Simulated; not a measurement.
# What a change does: single-point calculation on Ta2C

System: Ta2C (3 atoms in the cell).
Method of run A: DFT, revPBE, plane waves, PAW, no spin polarisation.

The structure derives from an entry of the Crystallography Open Database. Text and figures count atoms from 1; the logs count them from 0 in places.

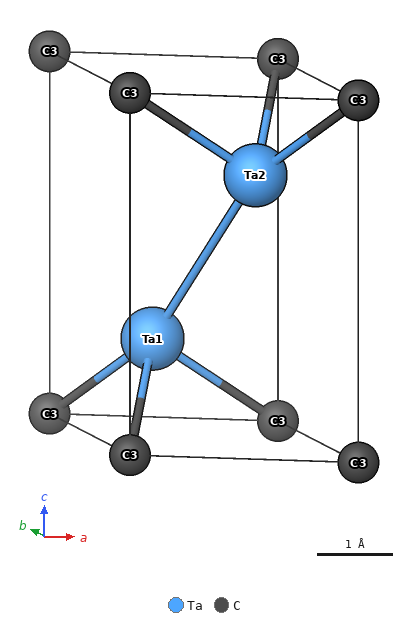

Fig. 1: The structure as given in the input (ball-and-stick view of the cell of the calculation, seen slightly off an axis; atoms are numbered from 1 in the order of the input). An atom can appear more than once, as a periodic image. Near neighbours in the periodic cell (some may lie outside the picture): Ta has 3 C at 2.18 Å and 12 Ta at 3.04 to 3.11 Å; C has 6 Ta at 2.18 Å.

## Input, run A
```yaml
crystal:
  lattice:
    - [3.105900706465, -2.886756863562e-11, 0.0]
    - [-1.552950353207, 2.689788913445, 0.0]
    - [0.0, 0.0, 4.9463999539]
  atoms:
    - { symbol: Ta, position: [0.3333333333333, 0.6666666666667, 0.25201] }
    - { symbol: Ta, position: [0.6666666666667, 0.3333333333333, 0.74799] }
    - { symbol: C, position: [0.0, 0.0, 0.0] }
basis:
  ecutwfc: 420
  ecutrho_ratio: 4
kpoints:
  mp_grid: { grid: [12, 12, 8] }
hamiltonian:
  xc: revpbe
scf:
  occupations: { method: gaussian, width: 0.05 }
output:
  forces: true
  stress: true
  write_density: true
  write_potential: true
  elf: true
  volumetric_format: npy
```

Launched with:
```bash
dft run input.yaml --threads 4 --pin off --max-ram 9216MiB --backend cpu --events-out ev --progress --plain --runs-dir out
```

Hardware: 4 threads of Arm Neoverse V1, 24 GiB of memory available, shared host.

## Output, shortened to warnings, some set-up lines, iterations and results (run A)
```
Basis set: ecut = 420 eV, 809 PW (Γ), exchange–correlation on 48×48×72 points (8 copies of the dense FFT grid, shifted against one another)
Symmetry: 12 space group operations
k-points: 131 of 1152
Initial density: superposition of atomic densities (neutral atoms: chi_scale 0, normalization atom), corrected by the library's trained network
[...]
SCF iter   1: F=—  HF=-20136.060121 eV  |F-HF|=—  |Δ(HF+E_count)|=         —  Δρ=7.58e-3  dr2=2.28e-2  ethr=1.77e-3  ⟨swp⟩=5.7  Hψ=11594  notcnv=0
SCF iter   2: F=—  HF=-20136.055320 eV  |F-HF|=—  |Δ(HF+E_count)|=   4.80e-3  Δρ=2.81e-3  dr2=1.77e-3  ethr=7.61e-5  ⟨swp⟩=2.1  Hψ=4219  notcnv=0  defer=1
SCF iter   3: F=—  HF=-20136.055327 eV  |F-HF|=—  |Δ(HF+E_count)|=   6.57e-6  Δρ=7.67e-4  dr2=1.20e-4  ethr=5.90e-6  ⟨swp⟩=1.1  Hψ=2545  notcnv=0  defer=1
SCF iter   4: F=—  HF=-20136.055348 eV  |F-HF|=—  |Δ(HF+E_count)|=   2.12e-5  Δρ=8.11e-5  dr2=3.46e-6  ethr=4.01e-7  ⟨swp⟩=2.3  Hψ=3429  notcnv=0  defer=1
SCF iter   5: F=—  HF=-20136.055346 eV  |F-HF|=—  |Δ(HF+E_count)|=   1.58e-6  Δρ=4.22e-5  dr2=2.38e-6  ethr=1.15e-8  ⟨swp⟩=2.0  Hψ=4176  notcnv=0  defer=1
SCF iter   6: F=—  HF=-20136.055346 eV  |F-HF|=—  |Δ(HF+E_count)|=   5.02e-7  Δρ=1.52e-5  dr2=2.30e-7  ethr=7.93e-9  ⟨swp⟩=2.1  Hψ=3142  notcnv=0  defer=1
SCF iter   7: F=-20136.055346 eV  HF=-20136.055346 eV  |F-HF|=6.28e-9  |Δ(HF+E_count)|=   4.64e-8  Δρ=2.64e-6  dr2=7.74e-9  ethr=3.33e-10  ⟨swp⟩=8.9  Hψ=14685  notcnv=0
SCF 1 converged in 7 iterations: F = -20136.055346 eV  dr2 = 7.74e-9
SCF converged after 7 iterations
Free energy (F): -20136.055346 eV
Harris-Foulkes:  -20136.055346 eV  (|F-HF|=6.28e-9)
Internal energy: -20136.054644 eV  (E = F + TS)
E sigma→0 (E₀):  -20136.054995 eV
Entropy (-TS):   -0.000702 eV (-0.234 meV/atom)
Fermi energy:    18.647801 eV
--- Per-component energies (eV) ---
  E_band       = -189.436143
  E_kinetic    = 822.152607
  E_local      = -1187.125480  (includes V_loc(G=0)·N_el)
  E_nonlocal   = 53.181124
  E_hartree    = 411.697733
  E_xc         = -487.175427
  E_vxc        = -469.752053  (∫ρ·V_xc dr)
  E_paw        = -16910.654146  (= ΣΔE_a)
  E_vpaw       = -231.289130  (= ΣTr[D̂ρ^β])
  E_aug_tail   = 0.000280  (compensation charges beyond the density's cutoff)
  E_ewald      = -2838.081125
  E_core_change = -0.050210  (= ΣΔE_core)
  E_smearing   = -0.000702  (= −TS)
  E_closure    = 0.000000  (closes the sum)
  Σ components = -20136.055346   (vs F -20136.055346, Δ=0.00e0)
--- Forces (eV/Å), atoms counted from 1 ---
  atom   1  Ta    -0.00000000    -0.00000000     0.25233026
  atom   2  Ta     0.00000000     0.00000000    -0.25233026
  atom   3  C     -0.00000000     0.00000000     0.00000000
  max |Σ_I F_I| component: 3.70e-17 eV/Å
--- Stress (GPa, compression-positive) ---
        6.898022      -0.000000       0.000000
       -0.000000       6.898022       0.000000
        0.000000       0.000000       6.296633
  P = ⅓ Tr σ = 6.6976 GPa (66.976 kbar)
```

For run B the input was changed thus:
```diff
-  mp_grid: { grid: [12, 12, 8] }
+  mp_grid: { grid: [12, 12, 8], shift: [0.5, 0.5, 0.5] }
-  xc: revpbe
+  xc: pbesol
+  mixing: { algorithm: broyden, beta: 0.7 }
```

Predict how the results change.

The total energies belong to different methods, so their difference says nothing on which is more stable or more accurate. The pressure goes from 6.70 to −3.13 GPa. The largest force goes from 0.252 to 0.047 eV/Å. The functional changes from revPBE to PBEsol. The SCF takes 6 iterations against 7. The irreducible k-points go from 131 to 312. On the same kind of shared host run B took about 2.1 times as long.

## Output, shortened to warnings, some set-up lines, iterations and results (run B)
```
Warning: crystal.symmetry: narrowed to the stabiliser of the k-point mesh — unitary ops 12 → 4; excluded 8 operations that carry a point of the 12×12×8 mesh (shift [0.5, 0.5, 0.5]) off the mesh (the run samples exactly the mesh kpoints.mp_grid names, as under crystal.symmetry.detect: false, and its converged state has the mesh's symmetry, not the crystal's; ε∞, the Born charges and the force …
Basis set: ecut = 420 eV, 809 PW (Γ), exchange–correlation on 48×48×72 points (8 copies of the dense FFT grid, shifted against one another)
Symmetry: 4 space group operations
k-points: 312 of 1152
Initial density: superposition of atomic densities (neutral atoms: chi_scale 0, normalization atom), corrected by the library's trained network
[...]
SCF iter   1: F=—  HF=-19861.672664 eV  |F-HF|=—  |Δ(HF+E_count)|=         —  Δρ=5.60e-3  dr2=9.61e-3  ethr=1.77e-3  ⟨swp⟩=5.8  Hψ=27592  notcnv=0
SCF iter   2: F=—  HF=-19861.670376 eV  |F-HF|=—  |Δ(HF+E_count)|=   2.29e-3  Δρ=2.53e-3  dr2=2.24e-3  ethr=3.20e-5  ⟨swp⟩=1.4  Hψ=9827  notcnv=0  κ⁻¹=1.0e0(r=1)
SCF iter   3: F=—  HF=-19861.669803 eV  |F-HF|=—  |Δ(HF+E_count)|=   5.72e-4  Δρ=3.88e-4  dr2=5.37e-5  ethr=7.46e-6  ⟨swp⟩=2.0  Hψ=6830  notcnv=0  κ⁻¹=1.6e-2(r=2)
SCF iter   4: F=—  HF=-19861.669789 eV  |F-HF|=—  |Δ(HF+E_count)|=   1.43e-5  Δρ=1.11e-4  dr2=4.14e-6  ethr=1.79e-7  ⟨swp⟩=2.5  Hψ=9032  notcnv=0  κ⁻¹=3.1e-3(r=3)
SCF iter   5: F=—  HF=-19861.669788 eV  |F-HF|=—  |Δ(HF+E_count)|=   8.92e-7  Δρ=2.96e-5  dr2=2.64e-7  ethr=1.38e-8  ⟨swp⟩=2.1  Hψ=7750  notcnv=0  κ⁻¹=2.2e-4(r=4)
SCF iter   6: F=-19861.669788 eV  HF=-19861.669788 eV  |F-HF|=9.39e-9  |Δ(HF+E_count)|=   3.10e-8  Δρ=1.02e-5  dr2=3.31e-8  ethr=3.33e-10  ⟨swp⟩=8.9  Hψ=37131  notcnv=0
SCF 1 converged in 6 iterations: F = -19861.669788 eV  dr2 = 3.31e-8
SCF converged after 6 iterations
Stability not checked: this state was not tested for a lower state beside it, because the mixer in use, unlike msr1, does not test its closes by its own steps (another_mixer; see scf.mixing.algorithm and scf.lower_state_search)
Free energy (F): -19861.669788 eV
Harris-Foulkes:  -19861.669788 eV  (|F-HF|=9.39e-9)
Internal energy: -19861.669073 eV  (E = F + TS)
E sigma→0 (E₀):  -19861.669430 eV
Entropy (-TS):   -0.000715 eV (-0.238 meV/atom)
Fermi energy:    18.328600 eV
--- Per-component energies (eV) ---
  E_band       = -195.093421
  E_kinetic    = 821.219714
  E_local      = -1193.820665  (includes V_loc(G=0)·N_el)
  E_nonlocal   = 60.226319
  E_hartree    = 411.530840
  E_xc         = -482.964081
  E_vxc        = -468.586824  (∫ρ·V_xc dr)
  E_paw        = -16640.228733  (= ΣΔE_a)
  E_vpaw       = -237.191806  (= ΣTr[D̂ρ^β])
  E_aug_tail   = 0.000264  (compensation charges beyond the density's cutoff)
  E_ewald      = -2838.081125
  E_core_change = 0.448393  (= ΣΔE_core)
  E_smearing   = -0.000715  (= −TS)
  E_closure    = 0.000000  (closes the sum)
  Σ components = -19861.669788   (vs F -19861.669788, Δ=0.00e0)
--- Forces (eV/Å), atoms counted from 1 ---
  atom   1  Ta     0.00744543    -0.00429862     0.04626823
  atom   2  Ta    -0.00744543     0.00429862    -0.04626823
  atom   3  C     -0.00000000     0.00000000     0.00000000
  max |Σ_I F_I| component: 7.89e-31 eV/Å
--- Stress (GPa, compression-positive) ---
       -3.013953      -0.080759       0.045198
       -0.080759      -3.107205      -0.026095
        0.045198      -0.026095      -3.260595
  P = ⅓ Tr σ = -3.1273 GPa (-31.273 kbar)
```

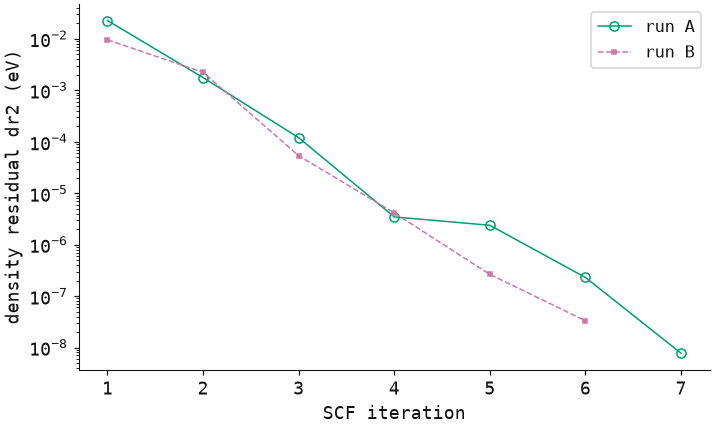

Fig. 2: Convergence of the two runs: density residual dr2 against the SCF iteration. Run A takes 7 iterations in all, and run B takes 6.

## The two runs side by side

```tsv
quantity	run A	run B
outcome	converged	converged
free energy per atom (eV)	−6712.0184	−6620.5566
pressure (GPa)	6.70	−3.13
largest force (eV/Å)	0.252	0.047
SCF iterations	7	6
irreducible k-points	131	312
plane waves at Γ	809	809
wall time (shared host)	2.2 s	4.7 s
```

For both runs: Spin–orbit coupling is left out, which matters for Ta. For run A: The cell is under a pressure of 6.7 GPa at this level, so it is not at its equilibrium volume. For run B: Warnings: the k-point mesh lowers the symmetry that the run can use.
